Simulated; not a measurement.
# Single-point calculation of C

The run: single-point calculation of C (4 atoms in the cell). Method and program: DFT, PBE, dispersion d3bj, plane waves, PAW, no spin polarisation.

The structure derives from a Materials Project entry.

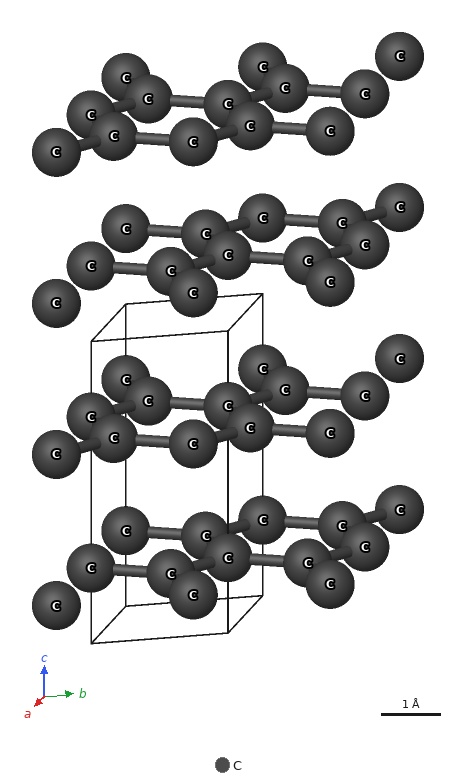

*The structure as given in the input (ball-and-stick view of the cell of the calculation, repeated 2 × 2 × 2, seen slightly off an axis).*

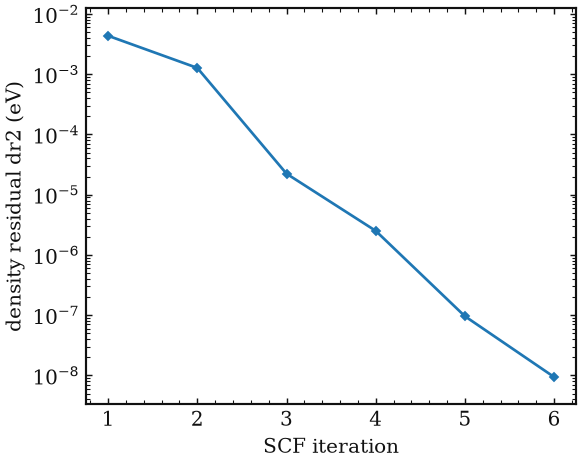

*Convergence of the self-consistent field: density residual dr2 against the SCF iteration.*

The residual falls at every step.

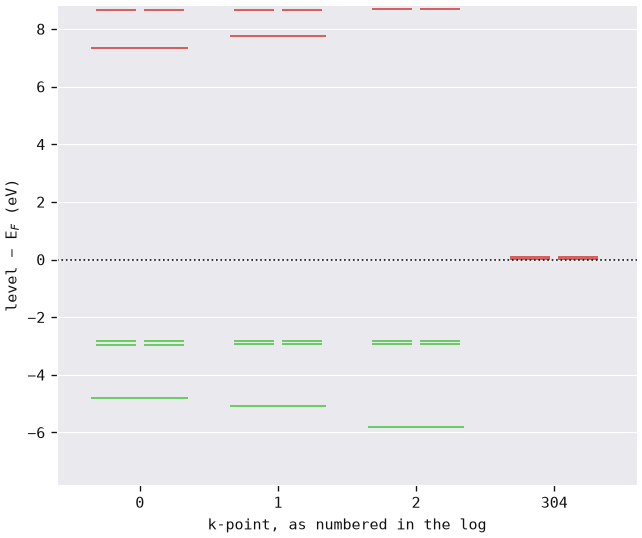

*Kohn–Sham levels near the Fermi level (dotted) at the few k-points that the log prints; levels within 0.02 eV of each other stand side by side.*

The system is metallic on the full mesh.

The input that produced these results follows, with the program's output.

**Input file**
```yaml
crystal:
  lattice:
    - [2.4234986103, 0.0, 0.0]
    - [-1.2117493051, 2.0988113626, 0.0]
    - [0.0, 0.0, 5.3455937362]
  atoms:
    - { symbol: C, position: [0.0, 0.0, 0.75] }
    - { symbol: C, position: [0.0, 0.0, 0.25] }
    - { symbol: C, position: [0.3333333333, 0.6666666667, 0.25] }
    - { symbol: C, position: [0.6666666667, 0.3333333333, 0.75] }
basis:
  ecutwfc: 420
kpoints:
  mp_grid: { grid: [24, 24, 8] }
hamiltonian:
  xc: pbe
  dispersion: d3bj
scf:
  occupations: { method: gaussian, width: 0.1 }
output:
  forces: true
  eigenvalues: true
  stress: true
```

Launch command:
```bash
dft run input.yaml --threads 1 --pin off --max-ram 2560MiB --backend cpu --events-out ev --progress --plain --runs-dir out
```

**Output**
```
Engine: dft, aarch64-unknown-linux-gnu
Pseudopotentials: kind: paw
Pseudopotential: C, paw, valence charge 4, recommended cutoff 420 eV (normal), C.paw
Functional definition: PBE
  parameter kappa = 0.804
  parameter beta = 0.06672455060314922
  exchange = pbe_x(kappa = kappa, mu = beta*pi^2/3)
  correlation = pbe_c(beta = beta)
Crystal: 4 atoms, lattice volume = 27.190 Å³
Basis set: ecut = 420 eV, 503 PW (Γ), exchange–correlation on 36×36×72 points (8 copies of the dense FFT grid, shifted against one another)
Bands: 12, of which v1, the nominal top of the filled ones, is band 8 counted from 1 (7 counted from 0)
Symmetry: 24 space group operations
Space group: P63/mmc (ITA 194), of the structure as read, at distance tolerance 3.0e-5 Å
k-points: 305 of 4608
Non-local potential: C, projectors of the file, l = 0: 2, l = 1: 2, l = 2: 1
PAW form: soft (Blöchl's): semilocal exchange-correlation on the pseudo side does not see the compensation charge
PAW one-centre angular grid: C, 110 points (default); XC on 64 Gauss nodes
Initial density: superposition of atomic densities (neutral atoms: chi_scale 0, normalization atom), corrected by the library's trained network
Initial wavefunctions: pseudopotential atomic-orbital guess
Functional: x = pbe(κ = 0.804, μ = 0.2195149727645171), c = pbe(β = 0.06672455060314922)
SCF iter   1: F=—  HF=-1003.824261 eV  |F-HF|=—  |Δ(HF+E_count)|=         —  Δρ=4.95e-3  dr2=4.34e-3  ethr=1.77e-3  ⟨swp⟩=4.6  Hψ=19163  notcnv=0
preconditioner: auto → none  [metal: Δε(μ)=0.060 eV  Ē_g=16.493 eV  σ=0.100 eV  W_gap=0.33  n_scr=4 (ndim 8)  ℏωp=28.5 eV  f_vac=0.000  D(μ)=0.07/eV (n_scr^D=0)  sad-step TF]
SCF iter   2: F=—  HF=-1003.824723 eV  |F-HF|=—  |Δ(HF+E_count)|=   4.61e-4  Δρ=2.66e-3  dr2=1.27e-3  ethr=2.71e-5  ⟨swp⟩=2.1  Hψ=7396  notcnv=0
SCF iter   3: F=—  HF=-1003.824921 eV  |F-HF|=—  |Δ(HF+E_count)|=   1.99e-4  Δρ=3.21e-4  dr2=2.23e-5  ethr=7.92e-6  ⟨swp⟩=2.6  Hψ=6154  notcnv=0
SCF iter   4: F=—  HF=-1003.824964 eV  |F-HF|=—  |Δ(HF+E_count)|=   4.22e-5  Δρ=1.25e-4  dr2=2.51e-6  ethr=1.40e-7  ⟨swp⟩=2.5  Hψ=6149  notcnv=0
iter 5 did not close the SCF: its close was put off for the readings that it lacked (scf_convergence_deferred on its scf_iter line)
SCF iter   5: F=-1003.824964 eV  HF=-1003.824964 eV  |F-HF|=6.05e-8  |Δ(HF+E_count)|=   8.12e-7  Δρ=2.22e-5  dr2=9.60e-8  ethr=1.57e-8  ⟨swp⟩=2.0  Hψ=6049  notcnv=0
SCF iter   6: F=-1003.824964 eV  HF=-1003.824964 eV  |F-HF|=5.81e-9  |Δ(HF+E_count)|=   3.38e-8  Δρ=7.19e-6  dr2=9.40e-9  ethr=6.00e-10  ⟨swp⟩=2.8  Hψ=14257  notcnv=0
SCF 1 converged in 6 iterations: F = -1003.824964 eV  dr2 = 9.40e-9
  greatest PAW one-centre occupation: 0.687 electrons in one spin orbital (limit 2), on the C atom at site 1 (counted from 0), in its partial waves of l = 0
SCF converged after 6 iterations
Free energy (F): -1003.824964 eV
Harris-Foulkes:  -1003.824964 eV  (|F-HF|=5.81e-9)
Internal energy: -1003.824588 eV  (E = F + TS)
E sigma→0 (E₀):  -1003.824776 eV
Entropy (-TS):   -0.000376 eV (-0.094 meV/atom)
Fermi energy:    10.211545 eV
--- Per-component energies (eV) ---
  E_band       = 15.549376
  E_kinetic    = 372.666252
  E_local      = -414.445306  (includes V_loc(G=0)·N_el)
  E_nonlocal   = 111.067060
  E_hartree    = 107.861991
  E_xc         = -194.718504
  E_vxc        = -241.408499  (∫ρ·V_xc dr)
  E_paw        = -398.065206  (= ΣΔE_a)
  E_vpaw       = -28.052728  (= ΣTr[D̂ρ^β])
  E_aug_tail   = 0.000033  (compensation charges beyond the density's cutoff)
  E_ewald      = -587.410445
  E_disp       = -0.780463  (pairwise vdW)
  E_smearing   = -0.000376  (= −TS)
  E_closure    = 0.000000  (closes the sum)
  Σ components = -1003.824964   (vs F -1003.824964, Δ=0.00e0)
--- Forces (eV/Å), atoms counted from 1 ---
  atom   1  C     -0.00000000     0.00000000    -0.00000000
  atom   2  C      0.00000000    -0.00000000     0.00000000
  atom   3  C     -0.00000000     0.00000000    -0.00000000
  atom   4  C      0.00000000    -0.00000000     0.00000000
  max |Σ_I F_I| component: 1.48e-16 eV/Å
--- Stress (GPa, compression-positive) ---
       29.990971      -0.000000       0.000000
       -0.000000      29.990971       0.000000
        0.000000       0.000000      29.985901
  P = ⅓ Tr σ = 29.9893 GPa (299.893 kbar)
--- Band table (eV; the first three rows and the last of 305) ---
  k-point 0: bands = ["-10.3236", "-8.9442", "0.0728", "5.4110", "7.2585", "7.2585", "7.3981", "7.3981", "17.5595", "18.8600", "18.8600", "19.1478"]
  k-point 1: bands = ["-10.2817", "-9.0123", "0.2469", "5.1351", "7.2640", "7.2640", "7.3929", "7.3929", "17.9606", "18.8691", "18.8691", "19.1349"]
  k-point 2: bands = ["-10.1592", "-9.1965", "0.7446", "4.4111", "7.2781", "7.2781", "7.3773", "7.3773", "18.8948", "18.8948", "19.0556", "19.0985"]
  k-point 304: bands = ["-2.4993", "-2.4993", "-2.4380", "-2.4380", "-0.6699", "-0.6699", "10.2186", "10.2186", "10.3111", "10.3111", "20.6078", "20.6078"]
```

**Key numbers**

```csv
quantity,value
outcome,converged
space group (tolerance 0.01 Å),P6₃/mmc (194)
electrons treated,16
free energy,−1003.8250 eV
Fermi energy,10.212 eV
gap on the k-point mesh,none (metallic)
pressure,29.99 GPa
largest force (length of the vector),under 0.001 eV/Å
hardware,"1 thread of Arm Neoverse V2, 24 GiB of memory available, shared host"
wall time,3.9 s
peak memory,0.34 GiB
```

**Notes**

The cell is under a pressure of 30 GPa at this level, so it is not at its equilibrium volume.
